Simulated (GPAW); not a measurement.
# Bands of BaZrO₃ along high-symmetry lines

BaZrO₃ in the cubic space group Pm3̄m, with a = 4.191 Å. The plot shows bands computed with PBE in GPAW (a plane-wave cutoff of 600 eV). Dots are the computed points. Zero is the top of the valence band.

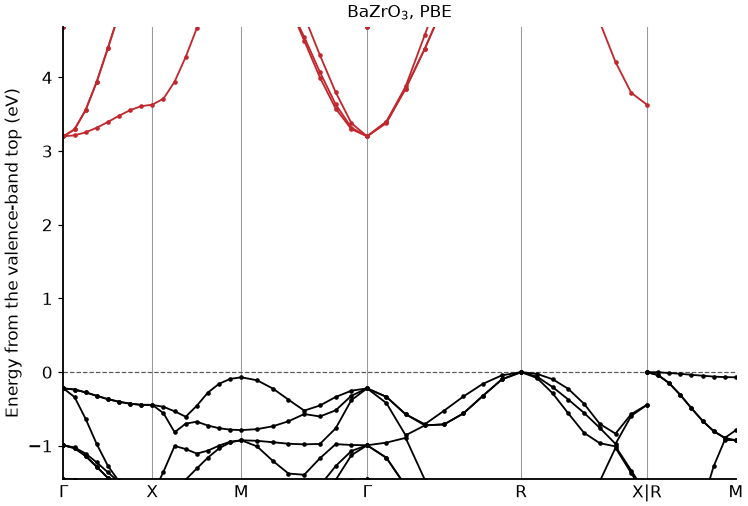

## Read from the plot

1. Where on the path is the highest filled state?
2. Where is the bottom of the conduction band?
3. Is the gap on this path direct, and how large is it?

## Answers

1. At R.
2. At Γ.
3. Indirect, 3.20 eV; the smallest vertical gap is 3.42 eV.

Gaps from PBE tend to fall short of measured ones, often by a third or more. The run leaves out spin–orbit coupling, which splits some of these bands by up to a few tenths of an eV.

Wall times in the study that this comes from, which may hold more runs than are used here (GPAW, PBE, BaZrO3, 5 atoms, cutoff 600 eV), all on 8 MPI ranks of Arm Neoverse V1, shared host:

| run | k-mesh | wall time |
| --- | --- | --- |
| SCF | 6×6×6 | 9.9 s |
| bands | – | 13 s |

Each time is that of one step. Some steps read the files of earlier runs, which need not all be listed here.
